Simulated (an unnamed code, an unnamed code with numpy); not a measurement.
# AlAs: band edges, effective masses and transport, part 2 of 2

Aim: where do the bands of AlAs have their extrema, how heavy are electrons and holes, and what Seebeck coefficient follows?

unnamed code; DFT PBE, scalar-relativistic, plane waves, norm-conserving pseudopotentials.

So far, gap on the ground-state mesh (eV): 1.44 in steps 2, 3 and 5.

**6. Boltzmann transport at constant relaxation time**

The bands are interpolated by star functions and summed on a fine mesh. With rigid bands and one relaxation time τ, the Seebeck coefficient is free of τ and the conductivities scale with it.

This step: DFT PBE, scalar-relativistic, plane waves, norm-conserving pseudopotentials (unnamed code with numpy post-processing).

This step gave:

- hole density-of-states mass at 300 K: 1.8 m_e, all valleys
- electron density-of-states mass at 300 K: 0.764 m_e, all valleys; rough where light
- gap used: 1.443 eV

Rigid bands, constant relaxation time; rows that the mesh does not resolve are left out; x, y and z agree. Transport, by row, the first 40 of 48 rows:

```
T (K)  doping (cm^-3, + holes)  mu - E_VBM (eV)  S x (uV/K)  sigma/tau x (1/(Ω m s))  kappa_e/tau x (W/(m K s))  S² sigma/tau x (W/(m K² s))  R_H, B along z (cm³/C)  Lorenz number (1e-8 V²/K²)  conductivity mass (m_e)  minority/majority carriers  mean S with tau ~ 1/DOS (uV/K)
  300                 -1.00e21            1.841       -29.6                  6.47e19                    4.72e14                      5.65e10                -0.00441                        2.43                    0.436                    7.10e-33                           -12.1
  300                 -3.00e20            1.638       -53.8                  2.22e19                    1.55e14                      6.41e10                 -0.0178                        2.33                    0.382                    6.20e-29                           -28.4
  300                 -1.00e20            1.536       -99.8                  8.04e18                    5.16e13                      8.01e10                 -0.0555                        2.14                    0.351                    9.50e-27                             -65
  300                 -3.00e19            1.473      -178.6                  2.50e18                    1.46e13                      7.99e10                  -0.187                        1.95                    0.338                    3.60e-25                            -137
  300                 -1.00e19            1.435      -264.9                  8.43e17                    4.73e12                      5.91e10                  -0.562                        1.87                    0.334                    4.80e-24                          -219.2
  300                 -3.00e18              1.4      -365.5                  2.54e17                    1.40e12                      3.39e10                   -1.88                        1.84                    0.333                    6.20e-23                          -317.8
  300                 -1.00e18             1.37      -459.2                  8.46e16                    4.65e11                      1.78e10                   -5.63                        1.83                    0.333                    5.80e-22                          -410.9
  300                 -1.00e17             1.31      -657.2                  8.47e15                    4.64e10                       3.66e9                   -56.3                        1.83                    0.333                    5.90e-20                          -608.6
  300                  1.00e17           0.1657       794.3                  5.69e15                    2.97e10                       3.59e9                    64.2                        1.74                    0.496                    5.90e-20                           732.9
  300                  1.00e18            0.106       595.9                  5.69e16                    2.97e11                      2.02e10                    6.42                        1.74                    0.495                    5.90e-22                           534.8
  300                  3.00e18           0.0774       501.4                  1.71e17                    8.91e11                      4.30e10                    2.14                        1.74                    0.495                    6.50e-23                           440.9
  300                  1.00e19           0.0453       398.1                  5.72e17                    2.97e12                      9.07e10                   0.637                        1.73                    0.493                    5.60e-24                           339.7
  300                  3.00e19           0.0145       304.7                  1.73e18                    8.95e12                      1.61e11                   0.209                        1.72                    0.488                    5.70e-25                             252
  300                  1.00e20          -0.0246       204.3                  5.88e18                    3.05e13                      2.46e11                  0.0601                        1.73                    0.479                    3.80e-26                           167.4
  300                  3.00e20          -0.0746       117.3                  1.77e19                    9.99e13                      2.43e11                  0.0187                        1.88                    0.478                    1.80e-27                            96.8
  300                  1.00e21          -0.1801        52.1                  5.35e19                    3.73e14                      1.45e11                  0.0051                        2.32                    0.527                    9.20e-30                            30.1
  600                 -1.00e21            1.833       -59.4                  6.46e19                    9.32e14                      2.28e11                -0.00435                        2.41                    0.437                    7.60e-17                           -26.5
  600                 -3.00e20            1.625      -103.8                  2.16e19                    2.85e14                      2.33e11                 -0.0174                         2.2                    0.391                    1.40e-14                           -61.4
  600                 -1.00e20            1.511      -171.2                  7.68e18                    9.26e13                      2.25e11                 -0.0544                        2.01                    0.367                    3.90e-13                            -123
  600                 -3.00e19            1.426      -263.5                  2.37e18                    2.71e13                      1.64e11                  -0.184                        1.91                    0.357                    6.70e-12                          -212.3
  600                 -1.00e19            1.363      -354.7                  7.96e17                    8.93e12                      1.00e11                  -0.552                        1.87                    0.354                    6.80e-11                          -302.3
  600                 -3.00e18            1.298      -457.2                  2.39e17                    2.67e12                      5.00e10                   -1.84                        1.86                    0.353                    8.00e-10                          -404.4
  600                 -1.00e18            1.241      -551.5                  7.98e16                    8.88e11                      2.43e10                   -5.53                        1.85                    0.353                     7.30e-9                          -498.5
  600                 -1.00e17            1.121      -749.8                  7.99e15                    8.88e10                       4.49e9                   -55.3                        1.85                    0.353                     7.30e-7                          -696.7
  600                  1.00e17           0.3907       868.4                  5.67e15                    5.63e10                       4.28e9                    56.8                        1.66                    0.497                     7.30e-7                           827.8
  600                  1.00e18           0.2716         670                  5.67e16                    5.63e11                      2.54e10                    5.68                        1.66                    0.497                     7.30e-9                           629.5
  600                  3.00e18           0.2146       575.3                  1.70e17                    1.69e12                      5.63e10                    1.89                        1.66                    0.497                    8.10e-10                           534.9
  600                  1.00e19           0.1518       471.7                  5.67e17                    5.65e12                      1.26e11                   0.566                        1.66                    0.497                    7.20e-11                           431.7
  600                  3.00e19           0.0933       377.4                  1.70e18                    1.70e13                      2.42e11                   0.188                        1.67                    0.497                    7.70e-12                           338.3
  600                  1.00e20           0.0251       274.9                  5.66e18                    5.79e13                      4.27e11                  0.0557                        1.71                    0.498                    6.20e-13                           238.4
  600                  3.00e20          -0.0486       184.6                  1.68e19                    1.83e14                      5.71e11                   0.018                        1.82                    0.505                    5.00e-14                           151.4
  600                  1.00e21          -0.1686       101.6                  5.24e19                    6.65e14                      5.41e11                 0.00506                        2.11                    0.538                    1.50e-15                            69.4
  900                 -1.00e21             1.82       -89.5                  6.44e19                    1.40e15                      5.15e11                -0.00428                        2.42                    0.438                    2.30e-11                           -42.4
  900                 -3.00e20            1.601      -147.2                  2.11e19                    4.13e14                      4.56e11                 -0.0168                        2.18                    0.401                     1.30e-9                           -93.5
  900                 -1.00e20             1.47      -223.5                  7.35e18                    1.35e14                      3.67e11                 -0.0526                        2.04                    0.383                     2.10e-8                          -166.7
  900                 -3.00e19             1.36      -320.1                  2.25e18                    3.99e13                      2.30e11                  -0.178                        1.97                    0.376                     2.90e-7                          -261.8
  900                 -1.00e19            1.269      -412.6                  7.54e17                    1.32e13                      1.28e11                  -0.536                        1.95                    0.374                     2.80e-6                          -353.9
  900                 -3.00e18            1.174      -515.6                  2.27e17                    3.98e12                      6.02e10                   -1.79                        1.95                    0.373                     3.20e-5                          -456.7
  900                 -1.00e18            1.088      -609.6                  7.56e16                    1.38e12                      2.81e10                   -5.36                        2.03                    0.373                     2.90e-4                            -551
  900                 -1.00e17           0.9116      -766.4                  7.93e15                    7.01e11                       4.66e9                   -49.5                        9.82                    0.365                       0.028                          -736.8
```

Mean of the diagonal. Seebeck coefficient against p-type doping:

```
p-type doping (cm^-3)  300 K (μV/K)  600 K (μV/K)  900 K (μV/K)
               1.0e17           794           868           839
               1.0e18           596           670           717
               3.0e18           501           575           623
               1.0e19           398           472           520
               3.0e19           305           377           425
               1.0e20           204           275           323
               3.0e20           117           185           232
               1.0e21          52.1           102           142
```

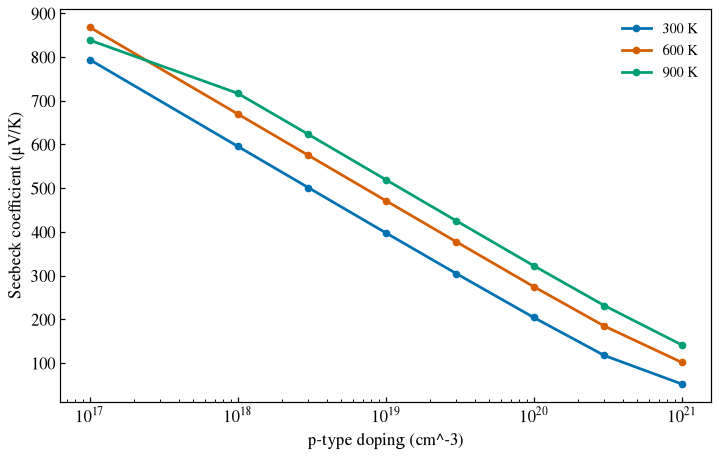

Seebeck coefficient against p-type doping.

The density of states by energy, zero at the valence-band maximum; read off at these points:

```
energy (eV)  density of states (states/eV/cell)
     -1.500                                1.66
     -1.460                                1.67
     -1.250                                1.54
     -1.200                                1.63
     -1.000                                1.47
     -0.750                                1.19
     -0.500                               0.677
     -0.250                               0.453
      0.000                               0.021
      0.250                                   0
      0.500                                   0
      0.750                                   0
      1.000                                   0
      1.250                                   0
      1.500                               0.049
      1.750                               0.164
      2.000                               0.275
      2.250                               0.492
      2.500                                0.77
      2.750                                1.18
      2.880                                1.44
      2.920                                1.62
```

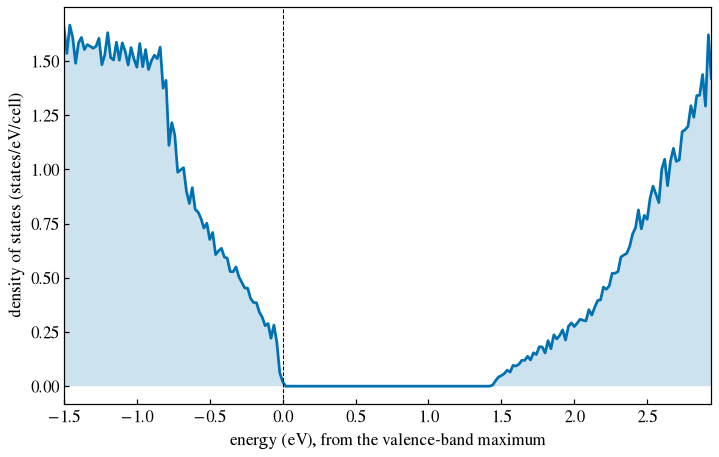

Density of states against energy.

Settings: bands on 16×16×16 points, 940 star functions (5 a point), sums on 99×99×99; no shift of the gap.

The thermal density-of-states mass of electrons, 0.76 mₑ, agrees with 0.76 mₑ from the curvature and the valley count.

**7. Summary of results**

- gap: 1.443 eV, indirect
- valence-band maximum: Γ
- conduction-band minimum: X
- electron masses (mₑ): 0.238, 0.238, 0.855
- electron valleys: 3
- hole masses along [100], from the top branch down (mₑ): 0.48, 0.48, 0.119
- hole masses along [111], from the top branch down (mₑ): 1.21, 1.21, 0.0916
- Seebeck coefficient at 300 K, n-type 1e19 cm⁻³ (x, y, z): -265, -265, -265 µV/K
- Seebeck coefficient at 300 K, p-type 1e19 cm⁻³ (x, y, z): 398, 398, 398 µV/K

What this shows: AlAs has an indirect gap of 1.44 eV at this level, from Γ to X, with conductivity masses of 0.31 mₑ (from the curvature) for electrons and 0.49 mₑ (thermal average) for holes. The conduction valley is strongly anisotropic: its heaviest mass is 3.6 times its lightest. The valence top is 3-fold degenerate, so holes have several branches whose masses depend on direction. Spin–orbit coupling, left out here, would split a branch off, which lowers the hole density of states and the p-type Seebeck coefficient. At 1e20 cm⁻³ and 300 K the power factor over τ is larger for holes, by a factor of 3.1; equal relaxation times are assumed, which favours heavy bands. Between 1e17 and 1e18 cm⁻³ the Seebeck coefficient of holes falls by 198 µV/K, the (k/e) ln 10 = 198 µV/K a decade of a non-degenerate gas. Semilocal functionals usually give gaps that are too small, and light masses that are too light along with them. Spin–orbit coupling is left out, which can shift and split bands of the heavier elements. The cell is held at the given size, where this functional leaves a pressure of 2.6 GPa; gaps, masses and elastic constants belong to that cell.

Wall times in the study that this comes from, which may hold more runs than are used here (unnamed code, PBE, AlAs, 2 atoms, cutoff 1142.9 eV), all on 4 threads of Intel Xeon at 2.50GHz (Skylake/Cascade Lake), shared host:

| run | k-mesh | dense mesh | wall time |
| --- | --- | --- | --- |
| SCF | 6×6×6 | – | 11 s |
| SCF | 8×8×8 | – | 13 s |
| SCF, dense-mesh levels and bands, from a saved state | 8×8×8 | 16×16×16 | 28 s |
| SCF and states at listed k-points, from a saved state | 8×8×8 | – | 36 s |

Each time is that of one step. Some steps read the files of earlier runs, which need not all be listed here.

[Launcher and loader lines and one remark on files are left out of these logs.]

[Logs are printed without paths, hosts, clocks, repeated set-up lines and the standing remarks that a program may print on its own settings, such as how far it seeks lower states.]

[Hosts, paths, dates, database ids (printed as entryN), source tags and the programs' standing remarks are cut or masked in the printed files.]
